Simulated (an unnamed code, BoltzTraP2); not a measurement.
# Band extrema and thermoelectric coefficients of AgCl (Chlorargyrite)

How do electrons and holes move in AgCl (Chlorargyrite)? Find the band edges, their curvature and the transport coefficients against doping.

Calculated with the unnamed code; DFT LDA, scalar-relativistic, plane waves, PAW.

The database entry behind the starting cell differs from later determinations by our own check (an axis about 1.4 % short against later determinations), so it need not match the best structure at ambient conditions.

### Step 1. The structure

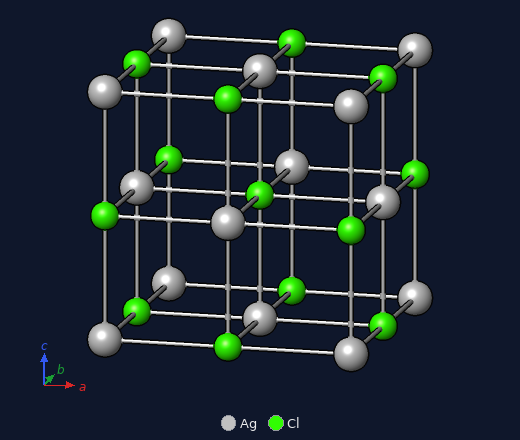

The starting structure, seen slightly off an axis (silver light grey, chlorine green). This picture shows the conventional cell, with its axes. Some periodic images of atoms are drawn too.

### Step 2. A first look on a coarse mesh

A coarse mesh with broad smearing shows cheaply whether there is a gap and how far the cell is from rest. The later settings follow from it.

Contents of input.yaml:

```yaml
crystal:
  lattice:
    - [0.0, 2.735, 2.735]
    - [2.735, 0.0, 2.735]
    - [2.735, 2.735, 0.0]
  atoms:
    - { symbol: Ag, position: [0.0, 0.0, 0.0] }
    - { symbol: Cl, position: [0.5, 0.5, 0.5] }
kpoints:
  mp_grid: { grid: [6, 6, 6] }
hamiltonian:
  xc: lda
scf:
  occupations: { method: gaussian, width: 0.1 }
output:
  forces: true
  stress: true
  eigenvalues: true
```

Started as:

```
> dft run input.yaml --threads 2 --pin off --max-ram 5120MiB --backend cpu --events-out ev --progress --plain --runs-dir out
```

Numbers of over 12 decimals in the logs are rounded to 6 here.

The program printed:

```text
Engine: dft, aarch64-unknown-linux-gnu
Pseudopotentials: kind: paw
Pseudopotential: Ag, paw, valence charge 19, recommended cutoff 420 eV (normal), Ag.paw
Pseudopotential: Cl, paw, valence charge 7, recommended cutoff 420 eV (normal), Cl.paw
Functional definition: SPW92
  exchange = slater_x
  correlation = pw_c
Crystal: 2 atoms, lattice volume = 40.917 Å³
Basis set: ecut = 420 eV, 821 PW (Γ)
Bands: 17, of which v1, the nominal top of the filled ones, is band 13 counted from 1 (12 counted from 0)
Symmetry: 48 space group operations
Space group: Fm-3m (ITA 225), of the structure as read, at distance tolerance 3.4e-5 Å
k-points: 16 of 216
Non-local potential: Ag, projectors of the file, l = 0: 3, l = 1: 2, l = 2: 2, l = 3: 1
Non-local potential: Cl, projectors of the file, l = 0: 2, l = 1: 2, l = 2: 2
PAW form: soft (Blöchl's): semilocal exchange-correlation on the pseudo side does not see the compensation charge
PAW frozen core: Ag, regenerated for the run's functional, and the local potential with it (the file was generated under x = pbe(κ = 0.804, μ = 0.219515), c = pbe(β = 0.066725))
PAW frozen core: Cl, regenerated for the run's functional, and the local potential with it (the file was generated under x = pbe(κ = 0.804, μ = 0.219515), c = pbe(β = 0.066725))
PAW one-centre angular grid: Ag, 590 points (default); XC on 64 Gauss nodes
PAW one-centre angular grid: Cl, 110 points (default); XC on 64 Gauss nodes
Initial density: superposition of atomic densities (neutral atoms: chi_scale 0, normalization atom), corrected by the library's trained network
Initial wavefunctions: pseudopotential atomic-orbital guess
Functional: x = slater, c = lda
SCF iter   1: F=—  HF=-8502.911677 eV  |F-HF|=—  |Δ(HF+E_count)|=         —  Δρ=1.18e-2  dr2=5.14e-2  ethr=1.77e-3  ⟨swp⟩=5.4  Hψ=1271  notcnv=0
preconditioner: auto → none  [insulator: Δε(μ)=0.466 eV  Ē_g=10.838 eV  σ=0.100 eV  W_gap=1.00  n_scr=14 (ndim 8)  ℏωp=24.6 eV  f_vac=0.026  D(μ)=0.00/eV (n_scr^D=0)  ε∞_Penn≈6.2]
SCF iter   2: F=—  HF=-8502.896741 eV  |F-HF|=—  |Δ(HF+E_count)|=   1.49e-2  Δρ=4.76e-3  dr2=4.65e-3  ethr=1.98e-4  ⟨swp⟩=2.2  Hψ=584  notcnv=0
SCF iter   3: F=—  HF=-8502.895308 eV  |F-HF|=—  |Δ(HF+E_count)|=   1.43e-3  Δρ=2.00e-3  dr2=8.27e-4  ethr=1.79e-5  ⟨swp⟩=2.2  Hψ=455  notcnv=0
SCF iter   4: F=—  HF=-8502.895088 eV  |F-HF|=—  |Δ(HF+E_count)|=   2.21e-4  Δρ=7.55e-4  dr2=1.55e-4  ethr=3.18e-6  ⟨swp⟩=2.0  Hψ=367  notcnv=0
SCF iter   5: F=—  HF=-8502.895038 eV  |F-HF|=—  |Δ(HF+E_count)|=   5.00e-5  Δρ=9.26e-5  dr2=2.08e-6  ethr=5.96e-7  ⟨swp⟩=2.1  Hψ=391  notcnv=0
SCF iter   6: F=—  HF=-8502.895048 eV  |F-HF|=—  |Δ(HF+E_count)|=   9.81e-6  Δρ=8.45e-6  dr2=1.87e-8  ethr=3.85e-10  ⟨swp⟩=3.5  Hψ=1185  notcnv=0
SCF iter   7: F=-8502.895048 eV  HF=-8502.895048 eV  |F-HF|=2.18e-11  |Δ(HF+E_count)|=   3.89e-9  Δρ=4.77e-7  dr2=5.69e-11  ethr=7.19e-11  ⟨swp⟩=2.0  Hψ=879  notcnv=0
SCF 1 converged in 7 iterations: F = -8502.895048 eV  dr2 = 5.69e-11
  greatest PAW one-centre occupation: 1.002 electrons in one spin orbital (limit 2), on the Ag atom at site 0 (counted from 0), in its partial waves of l = 0
SCF converged after 7 iterations
Free energy (F): -8502.895048 eV
Harris-Foulkes:  -8502.895048 eV  (|F-HF|=2.18e-11)
Internal energy: -8502.895048 eV  (E = F + TS)
E sigma→0 (E₀):  -8502.895048 eV
Entropy (-TS):   -0.000000 eV (-0.000 meV/atom)
Fermi energy:    8.837746 eV
--- Per-component energies (eV) ---
  E_band       = -352.431067
  E_kinetic    = 688.822297
  E_local      = -3150.351799  (includes V_loc(G=0)·N_el)
  E_nonlocal   = 120.717660
  E_hartree    = 1378.964802
  E_xc         = -287.355724
  E_vxc        = -353.135948  (∫ρ·V_xc dr)
  E_paw        = -4398.815509  (= ΣΔE_a)
  E_vpaw       = -416.413293  (= ΣTr[D̂ρ^β])
  E_aug_tail   = 0.000371  (compensation charges beyond the density's cutoff)
  E_ewald      = -2855.792444
  E_core_change = 0.915299  (= ΣΔE_core)
  E_smearing   = -0.000000  (= −TS)
  E_closure    = -0.000000  (closes the sum)
  Σ components = -8502.895048   (vs F -8502.895048, Δ=0.00e0)
--- Forces (eV/Å), atoms counted from 1 ---
  atom   1  Ag    -0.00000000     0.00000000    -0.00000000
  atom   2  Cl     0.00000000    -0.00000000     0.00000000
  max |Σ_I F_I| component: 2.24e-30 eV/Å
--- Stress (GPa, compression-positive) ---
       -3.758367       0.000000      -0.000000
        0.000000      -3.758367      -0.000000
        0.000000       0.000000      -3.758367
  P = ⅓ Tr σ = -3.7584 GPa (-37.584 kbar)
--- Band table (eV; the first three rows and the last of 16) ---
  k-point 0: bands = [... 9 lower, 5.8619, 6.0388, 6.0388, 6.0388, 9.1273, 19.0599, 19.0599, 19.0599]
  k-point 1: bands = [... 9 lower, 5.9245, 6.1977, 7.0980, 7.0980, 10.3490, 17.1051, 18.3581, 18.3581]
  k-point 2: bands = [... 9 lower, 6.1327, 6.4342, 8.0903, 8.0903, 11.9705, 15.3474, 16.5718, 16.5718]
  k-point 15: bands = [... 9 lower, 6.3744, 6.3779, 6.4028, 7.0401, 11.8373, 16.0541, 16.5017, 17.2476]
```

Wall time 0.64 s (2 threads of Arm Neoverse V2, shared host); peak memory 0.26 GiB; 0.93 s of CPU time.

Numbers from this step:

| Property | Result |
| --- | --- |
| free energy | -8502.8950 eV |
| pressure | -3.758 GPa |
| energy per atom | -4251.4475 eV |
| volume per atom | 20.46 Å³ |
| VBM k | 0, 0, -0.5 |
| CBM k | 0, 0, 0 |
| gap on the ground-state mesh | 0.6120 eV |
| direct gap on the ground-state mesh | 3.088 eV |

The cell starts stretched (-3.8 GPa), and the mesh shows a gap of 0.61 eV.

### Step 3. Relaxing the structure

Band edges move by tens of meV for each per cent of volume, so cell and ions are relaxed before anything is read from the bands.

input.yaml, the sections that differ from step 2:

```yaml
kpoints:
  mp_grid: { grid: [8, 8, 8] }
scf:
  occupations: { method: gaussian, width: 0.02 }
output:
  forces: true
  stress: true
  eigenvalues: true
  write_density: true
  write_potential: true
  elf: true
  volumetric_format: npy
relax:
  adjacent_minimum: "off"
  f_tol: 0.005
  max_steps: 80
  cell: { stress_tol: 0.05 }
# crystal, hamiltonian: as in step 2
```

The program printed:

```text
[...]
Crystal: 2 atoms, lattice volume = 40.917 Å³
Basis set: ecut = 420 eV, 821 PW (Γ)
Bands: 17, of which v1, the nominal top of the filled ones, is band 13 counted from 1 (12 counted from 0)
Symmetry: 48 space group operations
[...]
k-points: 29 of 512
[...]
SCF iter   1: F=—  HF=-8502.912590 eV  |F-HF|=—  |Δ(HF+E_count)|=         —  Δρ=1.18e-2  dr2=5.18e-2  ethr=1.77e-3  ⟨swp⟩=5.4  Hψ=2396  notcnv=0
[...]
SCF iter   7: F=-8502.895860 eV  HF=-8502.895860 eV  |F-HF|=2.36e-11  |Δ(HF+E_count)|=   4.52e-9  Δρ=4.96e-7  dr2=5.86e-11  ethr=7.98e-11  ⟨swp⟩=5.4  Hψ=2673  notcnv=0
SCF 1 converged in 7 iterations: F = -8502.895860 eV  dr2 = 5.86e-11
[...]
relax step   1: F+E_penalty+E_count = -8502.89586041 eV  Δ(F+E_penalty+E_count) = +0.000e0 eV  max|allowed force component| = 1.788e-29 eV/Å  Δτ_max = 0.0000 Å  P = -3.772 GPa  Ω = 40.917 Å³  (7 SCF iters, dr2 threshold 1.00e-7 eV, accepted)
Crystal: 2 atoms, lattice volume = 37.961 Å³
Basis set: ecut = 420 eV, 725 PW (Γ)
[...]
iter 1 solved again at ethr=5.02e-6 eV; its pass at ethr=3.10e-3 eV (dr2=1.31e-3 eV) is discarded
[...]
SCF iter   6: F=-8502.927215 eV  HF=-8502.927215 eV  |F-HF|=1.12e-9  |Δ(HF+E_count)|=   7.98e-8  Δρ=4.56e-6  dr2=5.28e-9  ethr=7.69e-10  ⟨swp⟩=8.2  Hψ=2877  notcnv=0
SCF 2 converged in 6 iterations: F = -8502.927215 eV  dr2 = 5.28e-9
relax step   2: F+E_penalty+E_count = -8502.92721525 eV  Δ(F+E_penalty+E_count) = -3.135e-2 eV  max|allowed force component| = 2.367e-29 eV/Å  Δτ_max = 0.0000 Å  P = +0.764 GPa  Ω = 37.961 Å³  energy of the carried Pulay correction = +2.689e-4 eV  (6 SCF iters, dr2 threshold 2.00e-7 eV, accepted)
Crystal: 2 atoms, lattice volume = 38.429 Å³
Basis set: ecut = 420 eV, 749 PW (Γ)
[...]
SCF iter   4: F=-8502.928116 eV  HF=-8502.928116 eV  |F-HF|=2.58e-9  |Δ(HF+E_count)|=   4.14e-7  Δρ=7.13e-6  dr2=9.42e-9  ethr=7.69e-10  ⟨swp⟩=6.9  Hψ=3145  notcnv=0
SCF 3 converged in 4 iterations: F = -8502.928116 eV  dr2 = 9.42e-9
relax step   3: F+E_penalty+E_count = -8502.92811588 eV  Δ(F+E_penalty+E_count) = -9.006e-4 eV  max|allowed force component| = 2.695e-30 eV/Å  Δτ_max = 0.0000 Å  P = -0.106 GPa  Ω = 38.429 Å³  energy of the carried Pulay correction = +2.250e-4 eV  (4 SCF iters, dr2 threshold 2.00e-7 eV, accepted)
[...]
relax step   4: F+E_penalty+E_count = -8502.92814093 eV  Δ(F+E_penalty+E_count) = -2.504e-5 eV  max|allowed force component| = 3.813e-30 eV/Å  Δτ_max = 0.0000 Å  P = -0.002 GPa  Ω = 38.371 Å³  energy of the carried Pulay correction = +2.304e-4 eV  (3 SCF iters, dr2 threshold 2.83e-8 eV, accepted)
[...]
SCF iter   6: F=-8502.927860 eV  HF=-8502.927860 eV  |F-HF|=0.00e0  |Δ(HF+E_count)|=  1.82e-12  Δρ=3.15e-8  dr2=1.06e-13  ethr=1.00e-12  ⟨swp⟩=5.0  Hψ=1955  notcnv=0
SCF 5 converged in 6 iterations: F = -8502.927860 eV  dr2 = 1.06e-13
relax step   5: F+E_penalty+E_count = -8502.92785996 eV  Δ(F+E_penalty+E_count) = +2.810e-4 eV  max|allowed force component| = 2.630e-30 eV/Å  Δτ_max = 0.0000 Å  P = +0.003 GPa  Ω = 38.371 Å³  stress off target by 2.51e-3 GPa  SCF on the basis re-selected at this cell (its energy is not comparable with the rows above)  (6 SCF iters)
basis re-selected at this cell: Δ(F+E_penalty+E_count) = +2.810e-4 eV, ΔP = +0.005 GPa vs the last step (what re-selecting the basis moved, of the pressure what is left beyond the Pulay correction that the steps carried, after the strain that the cell walked since its last selection, with what the two solves' SCF thresholds leave and, on support functions, any second-order correction that the steps lacked; it is no m [...]
SCF converged after 6 iterations
Free energy (F): -8502.927860 eV
[...]
Internal energy: -8502.927860 eV  (E = F + TS)
E sigma→0 (E₀):  -8502.927860 eV
Fermi energy:    10.009939 eV
[...]
--- Stress (GPa, compression-positive) ---
        0.002507      -0.000000      -0.000000
       -0.000000       0.002507      -0.000000
       -0.000000      -0.000000       0.002507
  P = ⅓ Tr σ = 0.0025 GPa (0.025 kbar)
--- Band table (eV; the first three rows and the last of 29) ---
  k-point 0: bands = [... 9 lower, 6.7387, 6.9417, 6.9417, 6.9417, 10.3226, 20.2021, 20.2021, 20.2021]
  k-point 1: bands = [... 9 lower, 6.7643, 7.0743, 7.7911, 7.7911, 11.1310, 18.8146, 19.9095, 19.9095]
  k-point 2: bands = [... 9 lower, 6.9319, 7.2501, 8.7041, 8.7041, 12.5233, 17.2198, 18.5602, 18.5602]
  k-point 28: bands = [... 9 lower, 7.2824, 7.3411, 7.3763, 8.1651, 13.8171, 17.3519, 17.3519, 17.4719]
--- Relaxed structure (4 steps of the walk, 4 accepted, 1 SCFs on fresh bases) ---
  F+E_penalty+E_count = -8502.92785996 eV   max|allowed force component| = 2.630e-30 eV/Å   (the final SCF, on the basis selected at the relaxed cell)
  cell:  # Å, volume = 38.3714 Å³
    - [0, 2.677068, 2.677068]
    - [2.677068, 0, 2.677068]
    - [2.677068, 2.677068, 0]
  atoms:
    - { symbol: Ag, position: [0, 0, 0] }
    - { symbol: Cl, position: [0.5, 0.5, 0.5] }
```

Wall time 3 s (2 threads); peak memory 0.3 GiB; 5.6 s of CPU time.

The steps of the relaxation:

```csv
step,energy less that of the first step (eV),largest force component (eV/Å),pressure (GPa),volume (Å³)
1,0.0000,0.0000,-3.77,40.92
2,-0.0314,0.0000,0.76,37.96
3,-0.0323,0.0000,-0.11,38.43
4,-0.0323,0.0000,0.00,38.37
5*,-0.0320,0.0000,0.00,38.37
```

Relaxation steps marked * repeat the geometry before them on a plane-wave basis chosen anew for their cell, so energy and pressure can jump there.

The run keeps the 48 symmetry operations that it works with, so distortions that break them were not tested.

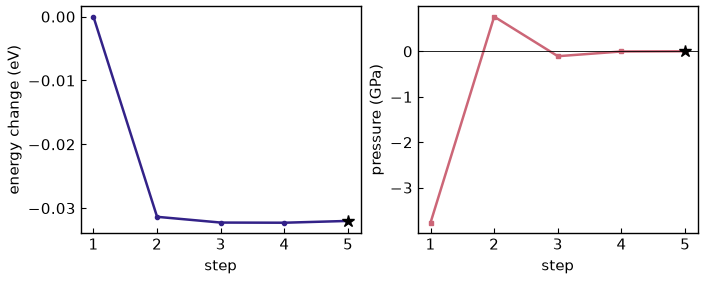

Energy and pressure along the relaxation. Stars mark steps on a basis chosen anew.

```csv
"conventional cell, symmetrised",before,after,change
a (Å),5.470,5.354,-2.1 %
b (Å),5.470,5.354,-2.1 %
c (Å),5.470,5.354,-2.1 %
volume (Å³/atom),20.46,19.19,-6.2 %
```

Final coordinates:

```
Ag Cl
1.0
     0.00000    2.67707    2.67707
     2.67707    0.00000    2.67707
     2.67707    2.67707    0.00000
Ag Cl
1 1
Direct
  0.00000 0.00000 0.00000
  0.50000 0.50000 0.50000
```

This step gave:

| Quantity | Value |
| --- | --- |
| free energy | -8502.9279 eV |
| pressure | 0.002507 GPa |
| energy per atom | -4251.4639 eV |
| volume per atom | 19.19 Å³ |
| gap on the ground-state mesh | 0.6267 eV |
| direct gap on the ground-state mesh | 3.340 eV |

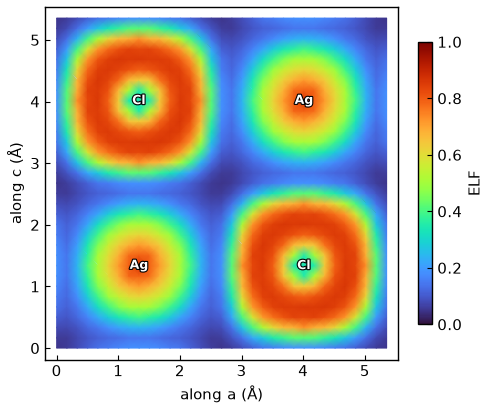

ELF in the ac plane of the conventional cell at fractional y = 0.000, with atoms of Ag and Cl within 0.2 Å of it. It is the smooth field of the valence electrons, not physical close to the nuclei. The map starts off the cell's origin, so that atoms lie inside it.

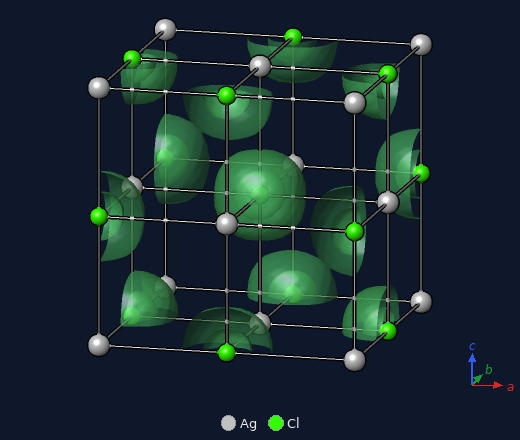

Surface of ELF = 0.79.

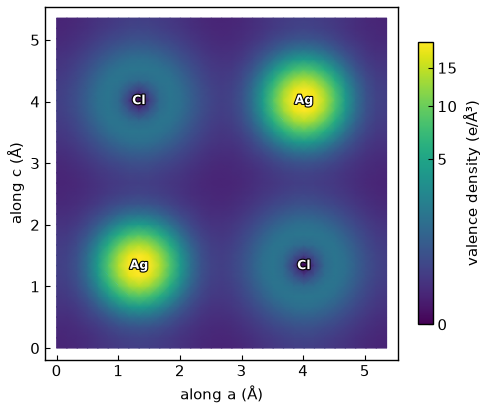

Valence density in the ac plane of the conventional cell at fractional y = 0.000, with atoms of Ag and Cl within 0.2 Å of it. It is the smooth field of the valence electrons, not physical close to the nuclei. The map starts off the cell's origin, so that atoms lie inside it. The colour scale is stretched toward low values.

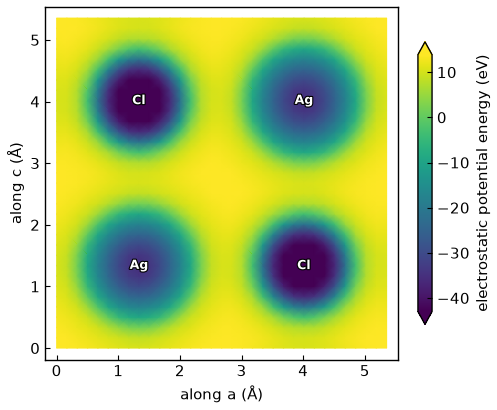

Electrostatic potential energy in the ac plane of the conventional cell at fractional y = 0.000, with atoms of Ag and Cl within 0.2 Å of it. With pseudopotentials it is smooth inside the atoms' cores, unlike the true potential. The map starts off the cell's origin, so that atoms lie inside it.

The cell shrank by 6.2 % in volume.

### Step 4. Tighter thresholds

The runs that follow take small differences, which need a base closer to rest than an ordinary relaxation gives.

Contents of input.yaml:

```yaml
crystal:
  lattice:
    - [0.0, 2.6770675491, 2.6770675491]
    - [2.6770675491, 0.0, 2.6770675491]
    - [2.6770675491, 2.6770675491, 0.0]
  atoms:
    - { symbol: Ag, position: [0.0, 0.0, 0.0] }
    - { symbol: Cl, position: [0.5, 0.5, 0.5] }
kpoints:
  mp_grid: { grid: [8, 8, 8] }
hamiltonian:
  xc: lda
scf:
  occupations: { method: fixed }
output:
  forces: true
  stress: true
  eigenvalues: true
relax:
  adjacent_minimum: "off"
  f_tol: 0.001
  max_steps: 60
  cell: { stress_tol: 0.01 }
```

The program printed:

```text
[...]
Crystal: 2 atoms, lattice volume = 38.371 Å³
Basis set: ecut = 420 eV, 749 PW (Γ)
Bands: 17, of which v1, the nominal top of the filled ones, is band 13 counted from 1 (12 counted from 0)
Symmetry: 48 space group operations
[...]
k-points: 29 of 512
[...]
k-point 28: bands = [... 9 lower, 7.2824, 7.3411, 7.3763, 8.1651, 13.8171, 17.3519, 17.3519, 17.4719]
--- Relaxed structure (1 steps of the walk, 1 accepted, 1 SCFs on fresh bases) ---
[...]
cell:  # Å, volume = 38.3714 Å³
    - [0.0, 2.6770675491, 2.6770675491]
    - [2.6770675491, 0.0, 2.6770675491]
    - [2.6770675491, 2.6770675491, 0.0]
  atoms:
    - { symbol: Ag, position: [0.0, 0.0, 0.0] }
    - { symbol: Cl, position: [0.5, 0.5, 0.5] }
[key lines of the parts left out:]
SCF converged after 5 iterations
Free energy (F): -8502.927860 eV
Fermi energy:    9.695937 eV
P = ⅓ Tr σ = 0.0025 GPa (0.025 kbar)
```

Elapsed: 1.3 s, on 2 threads; peak memory 0.29 GiB.

Little changed from the start: no atom moved by 0.005 Å and no cell edge by 0.1 %.

This step gave:

```yaml
pressure: 0.002508 GPa
```

### Step 5. Band mesh and path

A mesh of 22×22×22 points at fixed density shows where the extrema lie and feeds the interpolation.

input.yaml, the sections that differ from step 4:

```yaml
kpoints:
  mp_grid: { grid: [8, 8, 8] }
  band_path:
    path:
      - [[0.0, 0.0, 0.0], [0.5, 0.0, 0.5], [0.625, 0.25, 0.625]]
      - [[0.375, 0.375, 0.75], [0.0, 0.0, 0.0], [0.5, 0.5, 0.5], [0.5, 0.25, 0.75], [0.5, 0.0, 0.5]]
    npoints: 8
scf:
  occupations: { method: gaussian, width: 0.01 }
  n_extra_bands: 8
output:
  eigenvalues: true
  boltztrap: { nscf_kmesh: [22, 22, 22] }
checkpoint:
  read: start.run
  write: ck
  compress: false
  write_wavefunctions: false
  write_every: 100000
# crystal, hamiltonian: as in step 4
# relax: removed
```

The program printed:

```text
[...]
Crystal: 2 atoms, lattice volume = 38.371 Å³
Basis set: ecut = 420 eV, 749 PW (Γ)
Bands: 21, of which v1, the nominal top of the filled ones, is band 13 counted from 1 (12 counted from 0)
Symmetry: 48 space group operations
[...]
k-points: 29 of 512
[...]
SCF iter   2: F=-8502.927860 eV  HF=-8502.927860 eV  |F-HF|=1.64e-11  |Δ(HF+E_count)|=   1.16e-8  Δρ=2.07e-7  dr2=2.03e-11  ethr=1.00e-12  ⟨swp⟩=4.9  Hψ=1965  notcnv=0
SCF 1 converged in 2 iterations: F = -8502.927860 eV  dr2 = 2.03e-11
[...]
NSCF: frozen V_eff on 50 k-points
[...]
SCF converged after 2 iterations
Free energy (F): -8502.927860 eV
[...]
Internal energy: -8502.927860 eV  (E = F + TS)
E sigma→0 (E₀):  -8502.927860 eV
Fermi energy:    10.009440 eV
[...]
--- Band table (eV; the first three rows and the last of 29) ---
  k-point 0: bands = [... 9 lower, 6.7387, 6.9417, 6.9417, 6.9417, 10.3226, 20.2021, 20.2021, 20.2021, ... 4 higher]
  k-point 1: bands = [... 9 lower, 6.7643, 7.0743, 7.7911, 7.7911, 11.1309, 18.8146, 19.9095, 19.9095, ... 4 higher]
  k-point 2: bands = [... 9 lower, 6.9319, 7.2501, 8.7041, 8.7041, 12.5233, 17.2198, 18.5602, 18.5602, ... 4 higher]
  k-point 28: bands = [... 9 lower, 7.2824, 7.3411, 7.3763, 8.1651, 13.8171, 17.3519, 17.3519, 17.4719, ... 4 higher]
```

Run time: 4.1 s. Hardware: 2 threads; peak memory 0.35 GiB; 7.8 s of CPU time.

The electronic bands at the labelled points (eV, zero at the Fermi level of the run; v1 is the highest filled band, c1 the lowest empty one):

```csv
point,v4,v3,v2,v1,c1,c2
Γ,-3.27,-3.07,-3.07,-3.07,0.31,10.19
X,-3.02,-2.67,-2.67,-2.50,1.58,7.32
U,-2.75,-2.53,-2.30,-1.62,2.99,6.69
jump to K,-2.75,-2.53,-2.30,-1.62,2.99,6.69
Γ,-3.27,-3.07,-3.07,-3.07,0.31,10.19
L,-2.83,-2.44,-0.31,-0.31,3.34,6.61
W,-2.73,-2.67,-2.63,-1.84,3.81,7.34
X,-3.02,-2.67,-2.67,-2.50,1.58,7.32
```

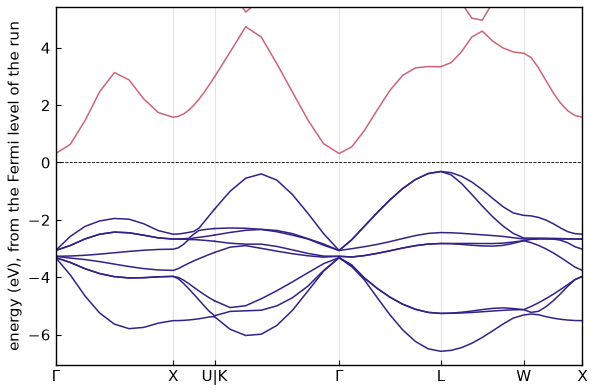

Electronic bands along the path; lines of filled and empty bands in two colours.

The path shows an indirect gap of 0.63 eV (valence top at L, conduction bottom at Γ). The least direct gap is 3.14 eV.

(Continued in part 2 of 2.)

[Launcher and loader lines and one remark on files are left out of these logs.]

[Logs are printed without paths, hosts, clocks, repeated set-up lines and the standing remarks that a program may print on its own settings, such as how far it seeks lower states.]

[Hosts, paths, dates, database ids (printed as entryN), source tags and the programs' standing remarks are cut or masked in the printed files.]
